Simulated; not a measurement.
# ZrSe2: optical spectrum from first principles

Aim: the dielectric function of ZrSe2, and the optical constants that follow from it. The cell comes from an older database entry, whose edges can differ from later determinations, mostly by under a per cent.

Main program and level: unnamed code; DFT, PBE, plane-wave PAW, default files, scalar-relativistic, independent-particle optical response without local fields.

The database entry behind the starting cell differs from later determinations by our own check (c about 0.8 % long), so it need not match the best structure at ambient conditions.

### 1. Set-up

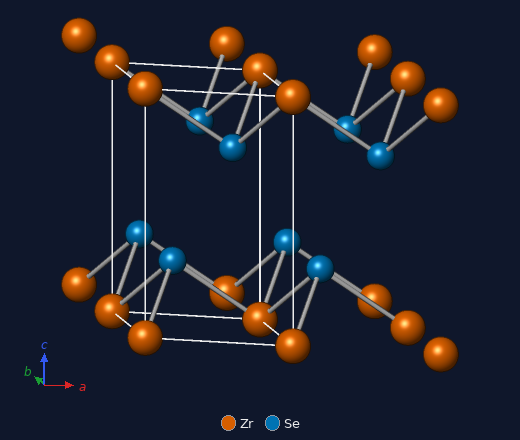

The cell as given, slightly off an axis (zirconium orange, selenium blue). 2×2×1 cells are drawn. Bonds to atoms that aren't drawn are left out. Some periodic images of atoms are drawn too.

### 2. Ground state and bands

First the ground state: is it a metal or has it a gap?

This step: DFT, PBE, plane-wave PAW, default files, scalar-relativistic, ground state.

Contents of input.yaml:

```yaml
crystal:
  lattice:
    - [3.798, 0.0, 0.0]
    - [-1.899, 3.2891644836, 0.0]
    - [0.0, 0.0, 6.192]
  atoms:
    - { symbol: Zr, position: [0.0, 0.0, 0.0] }
    - { symbol: Se, position: [0.6666666667, 0.3333333333, 0.75] }
    - { symbol: Se, position: [0.3333333333, 0.6666666667, 0.25] }
kpoints:
  mp_grid: { grid: [7, 7, 4] }
  band_path:
    path:
      - [[0.0, 0.0, 0.0], [0.5, 0.0, 0.0], [0.33333333, 0.33333333, 0.0], [0.0, 0.0, 0.0], [0.0, 0.0, 0.5], [0.5, 0.0, 0.5], [0.33333333, 0.33333333, 0.5], [0.0, 0.0, 0.5]]
      - [[0.5, 0.0, 0.5], [0.5, 0.0, 0.0]]
      - [[0.33333333, 0.33333333, 0.0], [0.33333333, 0.33333333, 0.5]]
    npoints: 6
scf:
  occupations: { method: fermi_dirac, width: 0.05 }
  n_extra_bands: 7
hamiltonian:
  xc: pbe
  pseudopotentials: { kind: paw }
output:
  forces: true
  stress: true
  populations: true
  write_bands: true
  write_density: true
  write_potential: true
  elf: true
  volumetric_format: npy
```

Started as:

```bash
> dft run input.yaml --threads 4 --pin off --max-ram 8192MiB --backend cpu --events-out ev --progress --plain --runs-dir out
```

Numbers of over 12 decimals in the logs are rounded to 6 here.

The log of the run:

```text
scf.n_extra_bands = 7 over 22 filled bands (N_el = 44.0): the run solves 29 bands
Engine: dft, x86_64-unknown-linux-gnu
Pseudopotentials: kind: paw
Pseudopotential: Zr, paw, valence charge 12, recommended cutoff 420 eV (normal), Zr.paw
Pseudopotential: Se, paw, valence charge 16, recommended cutoff 420 eV (normal), Se.paw
Functional definition: PBE
  parameter kappa = 0.804
  parameter beta = 0.066725
  exchange = pbe_x(kappa = kappa, mu = beta*pi^2/3)
  correlation = pbe_c(beta = beta)
Crystal: 3 atoms, lattice volume = 77.352 Å³
Basis set: ecut = 420 eV, 1521 PW (Γ), exchange–correlation on 54×54×90 points (8 copies of the dense FFT grid, shifted against one another)
Bands: 29, of which v1, the nominal top of the filled ones, is band 22 counted from 1 (21 counted from 0)
Symmetry: 12 space group operations
Space group: P-3m1 (ITA 164), of the structure as read, at distance tolerance 4.3e-5 Å
k-points: 28 of 196
Non-local potential: Zr, projectors of the file, l = 0: 3, l = 1: 2, l = 2: 2, l = 3: 2
Non-local potential: Se, projectors of the file, l = 0: 2, l = 1: 2, l = 2: 3, l = 3: 1
PAW form: soft (Blöchl's): semilocal exchange-correlation on the pseudo side does not see the compensation charge
PAW one-centre angular grid: Zr, 590 points (default); XC on 64 Gauss nodes
PAW one-centre angular grid: Se, 590 points (default); XC on 64 Gauss nodes
Initial density: superposition of atomic densities (neutral atoms: chi_scale 0, normalization atom), corrected by the library's trained network
Initial wavefunctions: pseudopotential atomic-orbital guess
Functional: x = pbe(κ = 0.804, μ = 0.219515), c = pbe(β = 0.066725)
SCF iter   1: F=—  HF=-15126.033307 eV  |F-HF|=—  |Δ(HF+E_count)|=         —  Δρ=1.16e-3  dr2=8.31e-4  ethr=1.77e-3  ⟨swp⟩=5.9  Hψ=3399  notcnv=0  defer=7
preconditioner: auto → Resta (q_TF=auto, 2.483 Å⁻¹)  ε∞=4.5  [insulator: Δε(μ)=0.439 eV  Ē_g=9.030 eV  σ=0.050 eV  W_gap=0.97  n_scr=22 (ndim 8)  ℏωp=16.9 eV  f_vac=0.068  D(μ)=0.03/eV (n_scr^D=0)  ε∞_Penn≈4.5]
SCF iter   2: F=—  HF=-15126.033267 eV  |F-HF|=—  |Δ(HF+E_count)|=   4.05e-5  Δρ=6.31e-4  dr2=2.25e-4  ethr=1.89e-6  ⟨swp⟩=2.0  Hψ=1626  notcnv=0  defer=7
SCF iter   3: F=—  HF=-15126.033456 eV  |F-HF|=—  |Δ(HF+E_count)|=   1.89e-4  Δρ=2.22e-4  dr2=8.05e-5  ethr=5.11e-7  ⟨swp⟩=2.0  Hψ=1352  notcnv=0  defer=7
SCF iter   4: F=—  HF=-15126.033442 eV  |F-HF|=—  |Δ(HF+E_count)|=   1.39e-5  Δρ=8.75e-5  dr2=6.38e-6  ethr=1.83e-7  ⟨swp⟩=3.0  Hψ=1384  notcnv=0  defer=7
SCF iter   5: F=—  HF=-15126.033448 eV  |F-HF|=—  |Δ(HF+E_count)|=   6.28e-6  Δρ=2.64e-5  dr2=7.54e-7  ethr=1.45e-8  ⟨swp⟩=2.0  Hψ=1352  notcnv=0  defer=7
SCF iter   6: F=—  HF=-15126.033448 eV  |F-HF|=—  |Δ(HF+E_count)|=   6.59e-7  Δρ=1.38e-5  dr2=2.45e-7  ethr=1.71e-9  ⟨swp⟩=2.0  Hψ=1352  notcnv=0  defer=7
SCF iter   7: F=-15126.033448 eV  HF=-15126.033448 eV  |F-HF|=9.69e-9  |Δ(HF+E_count)|=   1.72e-8  Δρ=3.45e-6  dr2=8.01e-9  ethr=2.27e-10  ⟨swp⟩=11.6  Hψ=5603  notcnv=0
SCF 1 converged in 7 iterations: F = -15126.033448 eV  dr2 = 8.01e-9
  greatest PAW one-centre occupation: 1.000 electrons in one spin orbital (limit 2), on the Se atom at site 2 (counted from 0), in its partial waves of l = 2
NSCF: frozen V_eff on 57 k-points
SCF converged after 7 iterations
Free energy (F): -15126.033448 eV
Harris-Foulkes:  -15126.033448 eV  (|F-HF|=9.69e-9)
Internal energy: -15126.033022 eV  (E = F + TS)
E sigma→0 (E₀):  -15126.033235 eV
Entropy (-TS):   -0.000426 eV (-0.142 meV/atom)
Fermi energy:    8.894163 eV
--- Per-component energies (eV) ---
  E_band       = -897.754691
  E_kinetic    = 570.701880
  E_local      = -5900.139558  (includes V_loc(G=0)·N_el)
  E_nonlocal   = -1114.180375
  E_hartree    = 2787.464666
  E_xc         = -371.380355
  E_vxc        = -388.904244  (∫ρ·V_xc dr)
  E_paw        = -6775.196687  (= ΣΔE_a)
  E_vpaw       = 359.836332  (= ΣTr[D̂ρ^β])
  E_aug_tail   = -0.001166  (compensation charges beyond the density's cutoff)
  E_ewald      = -4323.301427
  E_smearing   = -0.000426  (= −TS)
  E_closure    = 0.000000  (closes the sum)
  Σ components = -15126.033448   (vs F -15126.033448, Δ=0.00e0)
--- Forces (eV/Å), atoms counted from 1 ---
  atom   1  Zr     0.00000000    -0.00000000     0.00000000
  atom   2  Se     0.00000000    -0.00000000    -0.27971245
  atom   3  Se     0.00000000     0.00000000     0.27971245
  max |Σ_I F_I| component: 6.94e-18 eV/Å
--- Stress (GPa, compression-positive) ---
        1.411006      -0.000000       0.000000
        0.000000       1.411006      -0.000000
        0.000000      -0.000000       3.048132
  P = ⅓ Tr σ = 1.9567 GPa (19.567 kbar)
--- Band table (eV; the first three rows and the last of 28) ---
  k-point 0: bands = [... 18 lower, 5.9768, 8.6502, 8.6502, 8.7040, 9.7557, 9.7557, 10.2877, 13.0398, ... 3 higher]
  k-point 1: bands = [... 18 lower, 5.9997, 7.6991, 8.5665, 8.5665, 9.7423, 9.7423, 10.5649, 13.2298, ... 3 higher]
  k-point 2: bands = [... 18 lower, 6.0234, 6.6543, 8.4855, 8.4855, 9.7285, 9.7285, 10.6667, 13.4316, ... 3 higher]
  k-point 27: bands = [... 18 lower, 5.7450, 6.2305, 6.7322, 6.9001, 10.3459, 10.7049, 11.2361, 13.1013, ... 3 higher]
--- Löwdin populations: 3 sites ---
  site symbol       q [e]
     0     Zr     11.2597
     1     Se     16.3075
     2     Se     16.3075
  spilling = 0.002845 (of n_electrons = 44.000000)
```

Run time: 2 s. Hardware: 4 threads of Intel Xeon Platinum 8259CL at 2.50GHz (Skylake/Cascade Lake), shared host; peak memory 0.66 GiB.

Reading the cycles: dr2 is the Hartree energy of the density residual (eV), the measure of convergence; HF is the Harris–Foulkes estimate of the energy, which meets the free energy F at convergence.

This step gave:

```
free energy                  : -15126.0334 eV
Fermi energy                 : 8.894 eV
gap by band count            : 0.4290 eV
electrons                    : 44
symmetry operations          : 12
pressure                     : 1.957 GPa
volume                       : 77.35 Å³
gap on the path              : 0.3722 eV
least direct gap on the path : 1.052 eV
```

There is a gap, 0.37 eV on the path, so no carriers' term is needed. The cell is left with a pressure of 2.0 GPa and forces up to 0.28 eV/Å, as it stands unrelaxed at this level.

The electronic bands at the labelled points (eV, zero at the Fermi level; v1 is the highest filled band, c1 the lowest empty one):

```tsv
point	v4	v3	v2	v1	c1	c2	c3	c4
Γ	-2.92	-0.24	-0.24	-0.19	0.86	0.86	1.39	4.15
M	-2.86	-2.69	-2.32	-1.55	0.38	2.32	2.66	4.67
K	-3.74	-2.50	-2.50	-1.93	1.50	2.41	2.41	3.89
Γ	-2.92	-0.24	-0.24	-0.19	0.86	0.86	1.39	4.15
A	-2.87	-2.24	-0.41	-0.41	0.83	0.83	1.77	4.54
L	-2.87	-2.71	-1.24	-1.17	0.18	2.32	2.65	4.30
H	-3.54	-2.54	-2.19	-2.19	1.57	2.02	2.02	4.68
A	-2.87	-2.24	-0.41	-0.41	0.83	0.83	1.77	4.54
jump to L	-2.87	-2.71	-1.24	-1.17	0.18	2.32	2.65	4.30
M	-2.86	-2.69	-2.32	-1.55	0.38	2.32	2.66	4.67
jump to K	-3.74	-2.50	-2.50	-1.93	1.50	2.41	2.41	3.89
H	-3.54	-2.54	-2.19	-2.19	1.57	2.02	2.02	4.68
```

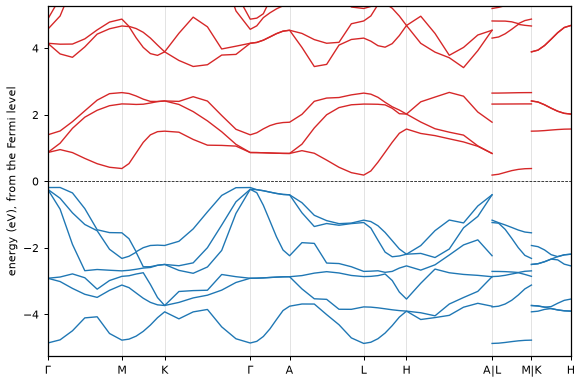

Electronic bands along the path; lines of filled and empty bands in two colours.

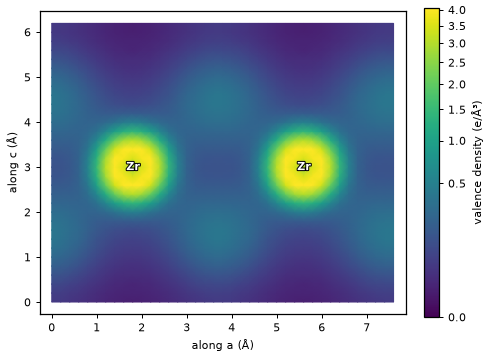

Valence density in the ac plane at fractional y = 0.000, with atoms of Zr within 0.2 Å of it. It is the smooth field of the valence electrons, not physical close to the nuclei. The map starts off the cell's origin, so that atoms lie inside it. The colour scale is stretched toward low values.

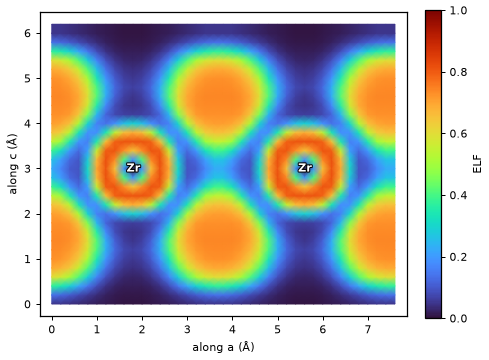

ELF in the ac plane at fractional y = 0.000, with atoms of Zr within 0.2 Å of it. It is the smooth field of the valence electrons, not physical close to the nuclei. The map starts off the cell's origin, so that atoms lie inside it.

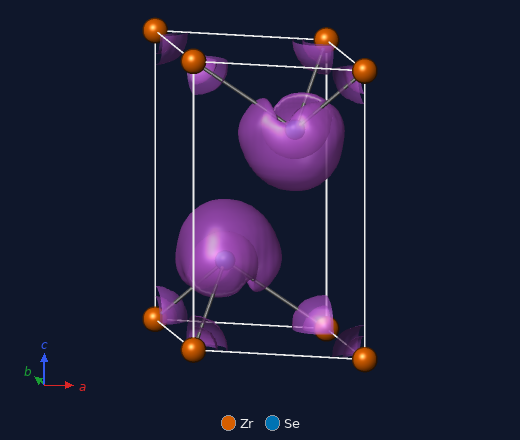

Surface of ELF = 0.77. Bonds to atoms that aren't drawn are left out.

### 3. Spectrum

With the density converged, the vertical transitions are summed over the zone.

This step: DFT, PBE, plane-wave PAW, default files, scalar-relativistic, independent-particle optical response without local fields.

input.yaml, the sections that differ from step 2:

```yaml
kpoints:
  mp_grid: { grid: [7, 7, 4] }
scf:
  occupations: { method: fixed }
output:
  optics:
    e_range: [0, 20]
    de: 0.05
    sigma: 0.15
    nscf_kmesh: { grid: [9, 9, 4] }
    bands: { spectra_wanted_up_to: 20 }
# crystal, hamiltonian: as in step 2
```

The log of the run:

```text
[...]
Crystal: 3 atoms, lattice volume = 77.352 Å³
Basis set: ecut = 420 eV, 1521 PW (Γ)
Bands: 27, of which v1, the nominal top of the filled ones, is band 22 counted from 1 (21 counted from 0)
Symmetry: 12 space group operations
[...]
k-points: 28 of 196
[...]
SCF iter   1: F=—  HF=-15126.033362 eV  |F-HF|=—  |Δ(HF+E_count)|=         —  Δρ=1.17e-3  dr2=8.58e-4  ethr=1.77e-3  ⟨swp⟩=4.0  Hψ=2714  notcnv=0  defer=45
[...]
SCF iter  10: F=-15126.033388 eV  HF=-15126.033388 eV  |F-HF|=1.82e-12  |Δ(HF+E_count)|=  6.91e-11  Δρ=3.46e-8  dr2=1.45e-12  ethr=1.00e-12  ⟨swp⟩=8.0  Hψ=2267  notcnv=0
SCF 1 converged in 10 iterations: F = -15126.033388 eV  dr2 = 1.45e-12
[...]
NSCF: frozen V_eff on 43 k-points
[...]
output.optics: what the bands over the 61 summed would add to eps1, eps2 and the energy-loss function is held between a lower and an upper bound (6 Lanczos steps). eps1, eps2 and their loss function (loss_summed_bands) are given on every row as the summed bands alone make them. Along an axis, on a row where the two bounds hold the loss function to about 1 % of the greater of itself and 0.5 % of |1/eps|, its cell (loss_completed) is given, with the completed eps1 and eps2 that it is formed of (a cell that is left empty reads nan in the table and null in the record). The two bounds hold it so along every axis on all 401 rows up to 20.000 eV. [rest of the remark cut]
SCF converged after 10 iterations
Free energy (F): -15126.033388 eV
[...]
Internal energy: -15126.033388 eV  (E = F + TS)
E sigma→0 (E₀):  -15126.033388 eV
Fermi energy:    8.704304 eV
[...]
--- Band table (eV; the first three rows and the last of 28) ---
  k-point 0: bands = [... 18 lower, 5.9768, 8.6503, 8.6503, 8.7043, 9.7553, 9.7553, 10.2874, 13.0397, ... 1 higher]
  k-point 1: bands = [... 18 lower, 5.9996, 7.6993, 8.5667, 8.5667, 9.7420, 9.7420, 10.5646, 13.2296, ... 1 higher]
  k-point 2: bands = [... 18 lower, 6.0234, 6.6546, 8.4857, 8.4857, 9.7281, 9.7281, 10.6664, 13.4315, ... 1 higher]
  k-point 27: bands = [... 18 lower, 5.7450, 6.2306, 6.7323, 6.9003, 10.3456, 10.7047, 11.2357, 13.1011, ... 1 higher]
```

Wall time 74 s (4 threads); peak memory 1.3 GiB.

Numbers from this step:

| Quantity | Value |
| --- | --- |
| electronic dielectric constant ε∞, mean over x, y and z (by symmetry where fewer were run) | 14.20 |
| absorption onset, first axis (α over 10⁴ cm⁻¹, or the direct gap if that lies higher) | 1.051 eV |
| main peak of Im epsilon, first axis | 1.926 eV |
| photocurrent from vertical transitions in a film 500 nm thick on a perfect mirror (two passes), AM1.5G, no front reflection, all carriers collected | 45.42 mA/cm² |
| least direct gap on the mesh | 1.051 eV |
| bands summed | 61 |
| spectra valid up to | 29.40 eV |
| program's estimate of the k-sum error in Im epsilon | 0.06 % |
| electrons in the f-sum | 23.17 |

The Im ε has structure finer than the step of the table below, so its rows give means over 1 eV, whole bins alone (the curve runs from 0 to 20 eV). Peaks (eV: height): E ∥ x or y 1.9: 30.1, 5.0: 11.5; E ∥ z 1.6: 8.92, 4.9: 10.4, 5.7: 10.5, 7.5: 7.68, 8.4: 6.68.

The Im ε by photon energy; means over each step:

```tsv
photon energy (eV)	E ∥ x or y	E ∥ z
1	4.03	2.22
2	20.8	6.83
3	4.67	3.52
4	8.42	5.91
5	11.0	9.34
6	7.05	8.43
7	3.97	6.27
8	3.48	6.21
9	4.02	4.08
10	2.59	2.28
11	2.30	2.36
12	2.48	2.44
13	1.76	2.44
14	1.33	1.14
15	0.982	0.781
16	0.528	0.555
17	0.383	0.497
18	0.292	0.369
19	0.249	0.257
```

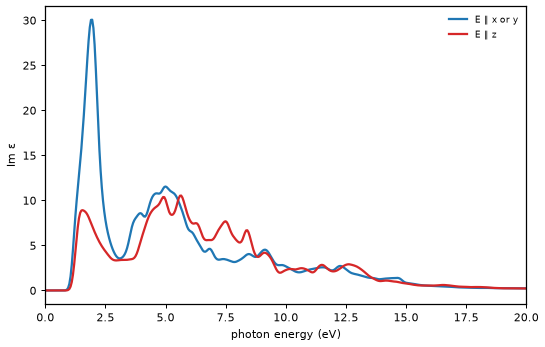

Im ε, plotted against photon energy.

[end of part 1 of 2]

[Logs are printed without paths, hosts, clocks, repeated set-up lines and the standing remarks that a program may print on its own settings, such as how far it seeks lower states.]

[Hosts, paths, dates, database ids (printed as entryN), source tags and the programs' standing remarks are cut or masked in the printed files.]
